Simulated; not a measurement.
# MgAl2C2 (P-3m1): Se_C, q = +2, part 2 of 2

Aim: the structure, spin and electronic states of Se_C in MgAl2C2 (P-3m1) with charge +2. The model is a cell of 90 host atoms with 1 C taken out and 1 Se put in.

Plane-wave PAW DFT, PBEsol; relaxation and single points of a defect supercell at fixed charge in a uniform background.

So far: Starting point; Relaxation, PBEsol.

## Step 2: Relaxation, PBEsol (continued)

Level of this step: plane-wave PAW DFT, PBEsol; relaxation of all atoms of a defect supercell at fixed charge in a uniform background.

Step by step:

```
step  energy less that of the first step (eV)  largest force component (eV/Å)
   1                                   0.0000                         12.2488
   2                                  -8.3761                          3.8364
   3                                 -11.9110                          0.6910
   4                                 -11.9589                          0.2944
   5                                 -11.9234                          0.8042
   6                                 -12.0153                          0.0911
   7                                 -11.9538                          0.2895
   8                                 -12.0177                          0.0272
   9                                 -12.0179                          0.0178
```

Relaxation steps 5, 7 were tried and not accepted.

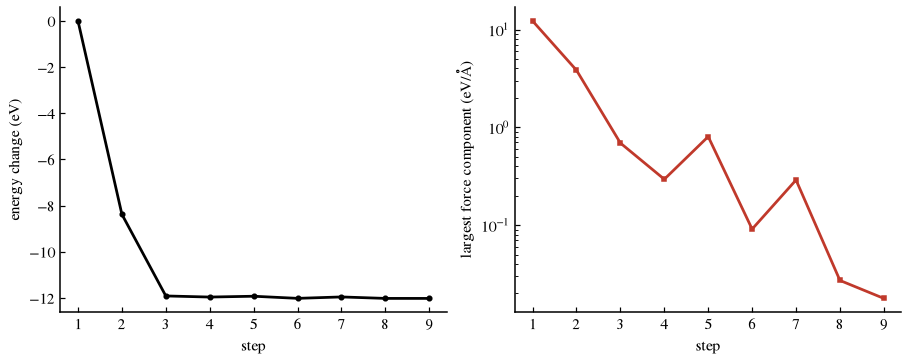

Energy and largest force along the relaxation.

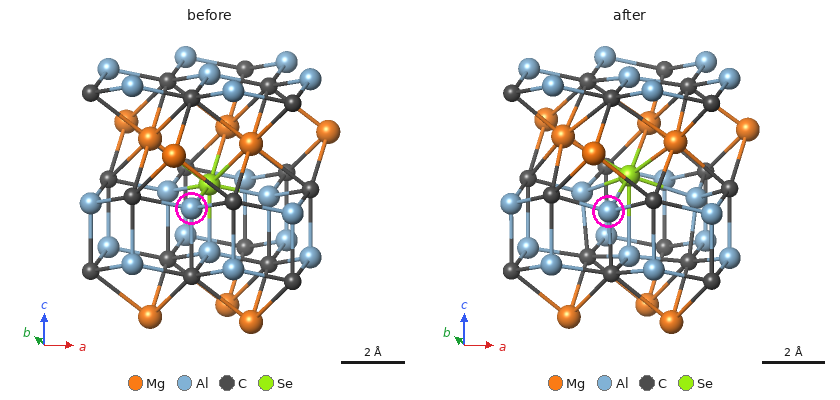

Before and after: the atoms that start within 5 Å of the centre. Al33, which moves most, is ringed if it is among them.

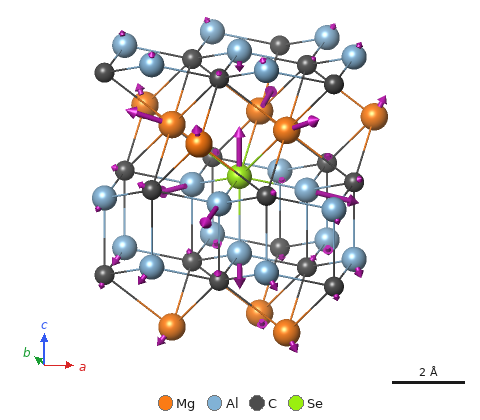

Displacements in the relaxation from the typed sites near the centre, exaggerated, the mean shift taken out; the longest in the cell stands for 0.30 Å.

The atoms that moved most (Å, from the sites as typed, ahead of the random displacement, the mean shift of all atoms taken out):

```
atom      dx      dy      dz  length
Al33  -0.005  -0.291  -0.082   0.302
Al73   0.249   0.150  -0.082   0.301
Al43  -0.246   0.142  -0.085   0.297
Se45  -0.001   0.000   0.268   0.268
Mg46  -0.213  -0.126   0.088   0.262
Mg86   0.001   0.247   0.088   0.262
Mg76   0.213  -0.122   0.089   0.261
Al42   0.002  -0.002  -0.170   0.170
```

The largest force component ends at 0.0178 eV/Å, within the tolerance of 0.02 eV/Å. The energy fell by 12.02 eV, counted from the randomly displaced start.

Neighbours of Se45 at the end:

```
atom  distance (Å)
Al43         2.379
Al33         2.383
Al73         2.384
Mg46         2.590
Mg76         2.590
Mg86         2.591
Al42         2.636
Al47         3.235
```

## Step 3: Single point

This run also reports how far each state near the gap is spread.

Contents of qp2.point/input.yaml:

```yaml
crystal:
  checkpoint: "../qp2.relax.run"
  host: checkpoint
total_charge: 2
basis:
  ecutwfc: 420
  xc_grid: 2
hamiltonian:
  xc: pbesol
kpoints:
  mp_grid: { grid: [1, 1, 1], shift: [0.25, 0.25, 0.25] }
scf:
  occupations: { method: fixed }
  max_iter: 60
output:
  forces: true
  eigenvalues: true
  charged_corrections:
    epsilon: [7.69, 7.69, 8.95]
    static_epsilon: [16.28, 16.28, 31.77]
    defect_position: [0.555556, 0.444444, 0.36496]
  eigenstates: { localisation: true }
  populations: true
  band_densities: [{ bands: [v1, v1] }, { bands: [c1, c1] }]
  write_density: true
  write_potential: true
  volumetric_format: npy
checkpoint:
  read: "../qp2.relax.run"
  write: "../qp2.point.run"
  compress: false
  write_wavefunctions: false
  write_every: 100000
```

Run with:

```sh
$ dft run input.yaml --threads 4 --pin off --max-ram 6594MiB --backend cpu --events-out ev --progress --plain --runs-dir out
```

Numbers of over 12 decimals in the logs are rounded to 6 here.

What it wrote:

```text
[...]
crystal.checkpoint: the structure is that of <dir>, a `relax` run, at its step 9: its result, under pbesol at a charge of 2 e; 90 atoms read, 0 with a starting moment; crystal.structure_sha256 for this input is
[...]
Crystal: 90 atoms, lattice volume = 1025.713 Å³
Basis set: ecut = 420 eV, 20007 PW (Γ), exchange–correlation on 144×144×160 points (8 copies of the dense FFT grid, shifted against one another)
Bands: 311, of which v1, the nominal top of the filled ones, is band 221 counted from 1 (220 counted from 0)
Symmetry: 1 space group operations
[...]
k-points: 1
[...]
SCF iter   1: F=—  HF=-67386.598893 eV  |F-HF|=—  |Δ(HF+E_count)|=         —  Δρ=1.88e-6  dr2=3.68e-8  ethr=2.63e-11  ⟨swp⟩=3.0  Hψ=732  notcnv=0
[...]
SCF iter   2: F=-67386.598893 eV  HF=-67386.598893 eV  |F-HF|=8.29e-10  |Δ(HF+E_count)|=   3.23e-9  Δρ=9.83e-7  dr2=8.30e-9  ethr=8.32e-12  ⟨swp⟩=7.0  Hψ=1435  notcnv=0
SCF 1 converged in 2 iterations: F = -67386.598893 eV  dr2 = 8.30e-9
[...]
SCF converged after 2 iterations
Free energy (F): -67386.598893 eV
[...]
Internal energy: -67386.598893 eV  (E = F + TS)
E sigma→0 (E₀):  -67386.598893 eV
Fermi energy:    8.546689 eV
[...]
--- Forces (eV/Å), atoms counted from 1 ---
  atom   1  Mg    -0.00008747    -0.00021112     0.00083222
  atom   2  Al    -0.00339841    -0.00432283    -0.00225580
  [... 30 atoms left out ...]
  atom  33  Al    -0.00343898     0.01063611     0.00762954
  atom  34  C     -0.00076743     0.01347184    -0.00243935
  [... 7 atoms left out ...]
  atom  42  Al     0.00167915    -0.00285577     0.01780891
  atom  43  Al     0.00626401    -0.00185048     0.00834540
  atom  44  C      0.00878344    -0.00169132    -0.00110015
  atom  45  Se     0.00234927    -0.00284105    -0.00547028
  atom  46  Mg    -0.00482737    -0.00067261    -0.00294991
  [... 26 atoms left out ...]
  atom  73  Al    -0.00858565    -0.00177200     0.00646557
  [... 2 atoms left out ...]
  atom  76  Mg     0.00204996    -0.00226560    -0.00109028
  [... 9 atoms left out ...]
  atom  86  Mg     0.00000046     0.00627112    -0.00305395
  [... 4 atoms left out ...]
  max |Σ_I F_I| component: 2.09e-5 eV/Å
[...]
F Makov-Payne    = n/a  (the rows are of the electrons' constant alone; dft place-levels tells what screens the charge)
[...]
--- Band table (eV) ---
[...]
--- Löwdin populations: 90 sites ---
  site symbol       q [e]
     0     Mg      8.3770
     1     Al      2.3857
  [... 30 atoms left out ...]
    32     Al      2.3792
    33      C      5.2408
  [... 7 atoms left out ...]
    41     Al      2.4266
    42     Al      2.3812
    43      C      5.2419
    44     Se     16.3880
    45     Mg      8.3972
  [... 26 atoms left out ...]
    72     Al      2.3798
  [... 2 atoms left out ...]
    75     Mg      8.3981
  [... 9 atoms left out ...]
    85     Mg      8.3975
  [... 4 atoms left out ...]
  spilling = 0.009036 (of n_electrons = 442.000000)
--- Band densities, each state counted as filled ---
  window                                       electrons  max residual (eV)  cut levels
  bands: [v1, v1]                               2.000000            5.5e-10           0
  bands: [c1, c1]                               2.000000             4.6e-5           0
```

Run time: 16 s. Hardware: 4 threads of Arm Neoverse V2, shared host; peak memory 1.9 GiB.

States next to the filling edge at the first k-point, on the run's own zero (eigenstates.tsv). The participation number counts the atoms that a state is spread over, of 90; bands count from 0.

```
spin  band  energy (eV)  occupation  participation  largest share on  share
both   215        8.011        2.00           45.4               C60   0.04
both   216        8.042        2.00           41.4               C25   0.05
both   217        8.294        2.00           39.6               C49   0.04
both   218        8.465        2.00           53.3               C50   0.03
both   219        8.520        2.00           47.5               C39   0.04
both   220        8.547        2.00           47.7               C25   0.04
both   221       10.688        0.00           72.9              Al42   0.03
both   222       10.889        0.00           80.5              Al73   0.02
both   223       11.117        0.00           74.5              Al87   0.02
both   224       11.171        0.00           82.0              Al67   0.02
both   225       11.320        0.00           79.5              Al42   0.02
```

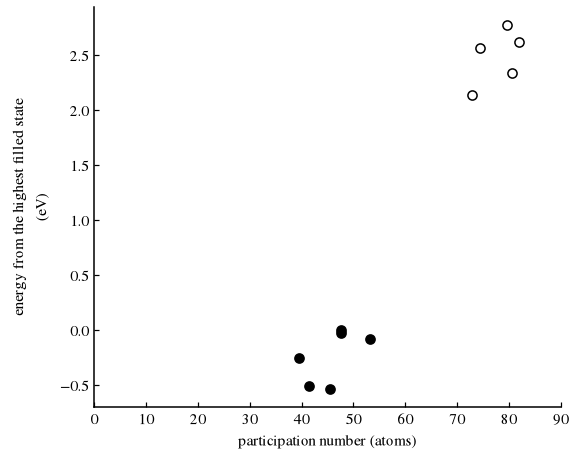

States next to the filling edge at the first k-point: energy against spread. Filled marks are occupied, open marks empty.

Under PBEsol at one point at (¼, ¼, ¼), the highest filled state is spread over 48 of 90 atoms, and the lowest empty one, 2.14 eV above it, is spread over 73 of 90 atoms.

Valence electrons by atom (Löwdin), nearest atoms first, with the excess over far atoms of the same element, which can also hold differences between inequivalent host sites (the log counts sites from 0):

```
atom  distance from the centre (Å)  electrons  excess
Se45                          0.27     16.388       -
Al43                          2.30      2.381   0.002
Al33                          2.30      2.379   0.000
Al73                          2.31      2.380   0.001
Al42                          2.37      2.427   0.047
Mg46                          2.74      8.397   0.016
Mg76                          2.74      8.398   0.017
Mg86                          2.75      8.398   0.016
```

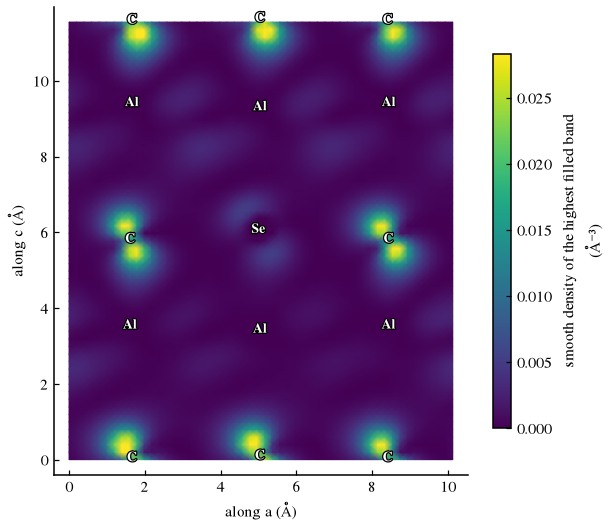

Smooth density of the highest filled band in the ac plane at fractional y = 0.444, through the centre, with atoms of Al and C and Se within 0.45 Å of it.

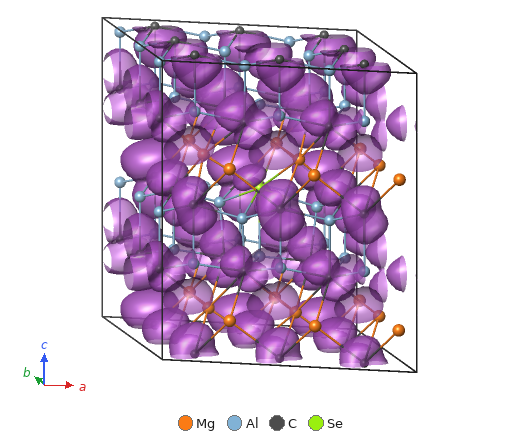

Surface of smooth density of the highest filled band = 0.0029 Å⁻³, which holds about 70 % of the integral of its size.

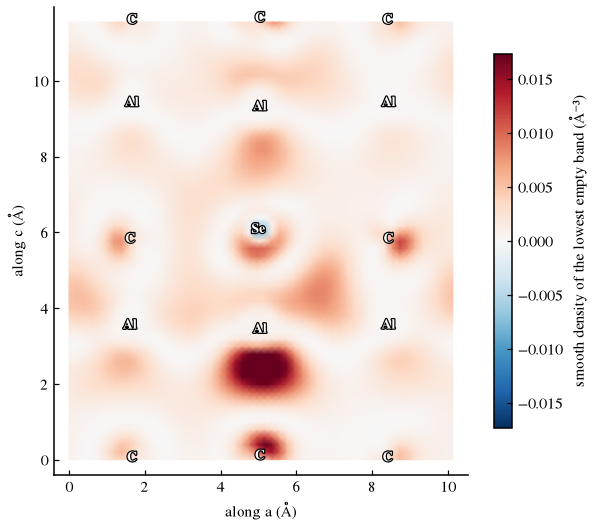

Smooth density of the lowest empty band in the ac plane at fractional y = 0.444, through the centre, with atoms of Al and C and Se within 0.45 Å of it.

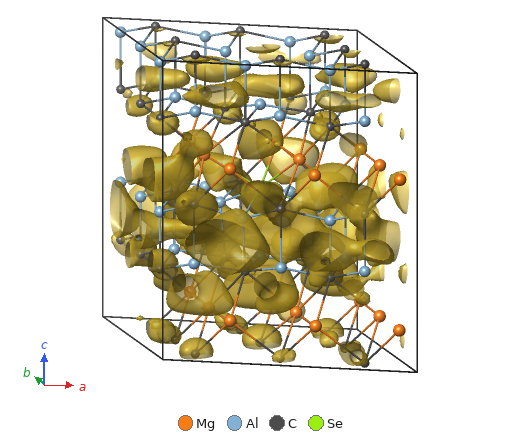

Surfaces of smooth density of the lowest empty band = ±0.0035 Å⁻³, which hold about 50 % of the integral of its size. The two colours are the two signs.

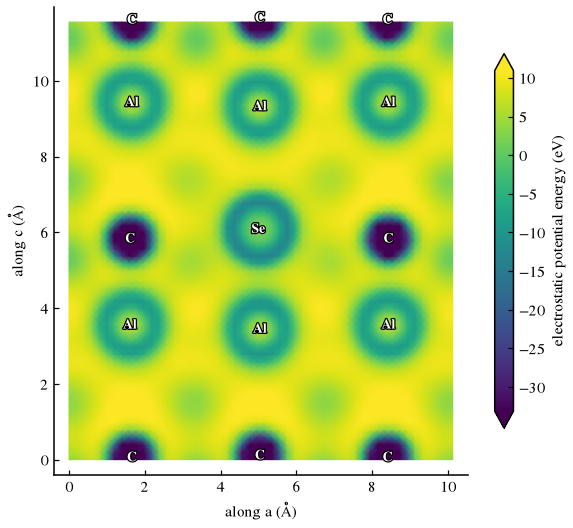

Electrostatic potential energy in the ac plane at fractional y = 0.444, through the centre, with atoms of Al and C and Se within 0.45 Å of it. With pseudopotentials it is smooth inside the atoms' cores, unlike the true potential.

From the caveats of place-levels on the PBEsol run of this state at one point at (¼, ¼, ¼), each cut to its opening words:

- charge +2: how wide its charge is, is not read beside other atoms or cores, and a band state would take no correction
- charge +2: its displacements don't fall off away from the defect: farther atoms stand 0.037 Å off the host's places

## Step 4: Outcome

| Item | Value |
| --- | --- |
| charge | +2 |
| total moment | none, the run has no spin polarisation |
| energy gained in the first finished relaxation of this state as set up | 12.02 eV, from the randomly displaced start |
| largest displacement from the ideal sites | 0.30 Å |
| neighbours of Se45 | Al 2.38, Al 2.38, Al 2.38, Mg 2.59, Mg 2.59, Mg 2.59, Al 2.64 Å |
| correction by place-levels, image charge and alignment (PBEsol) | 0.83 eV |
| move of Se45 off its site | 0.27 Å |
| highest filled state at the first k-point | spread over 48 of 90 atoms |
| lowest empty state at the first k-point | 2.14 eV above it, spread over 73 of 90 atoms |

At charge +2 the cell relaxes by 12.02 eV from its start (a figure that depends in part on that start) in its first finished relaxation; after the last one (PBEsol) atoms stand up to 0.30 Å from the ideal sites; at the first k-point the highest filled state is spread over 48 of 90 atoms and the lowest empty one lies 2.14 eV above it. place-levels (PBEsol) holds charge +2 at 0 μB, and puts (+2/+1) at 1.54 eV above the valence top, with a gap of 1.67 eV. The energy fell by 12.018 eV from the randomly displaced start; against the sites as typed, Al33 ends farthest off, by 0.30 Å, once the mean shift is taken out. What this leaves open: one k-point off the zone centre stands for the whole zone; PBEsol makes the gap too small and tends to spread out bound carriers.

[Logs are printed without paths, hosts, clocks, repeated set-up lines and the standing remarks that a program may print on its own settings, such as how far it seeks lower states.]

[Hosts, paths, dates, database ids (printed as entryN), source tags and the programs' standing remarks are cut or masked in the printed files.]

[A defect's name tells the site on which it was built; relaxed atoms can leave that site.]

[For some hosts the program warned that the k-mesh of the response run may be too coarse for force constants and the static dielectric constant; such warnings are not shown here.]
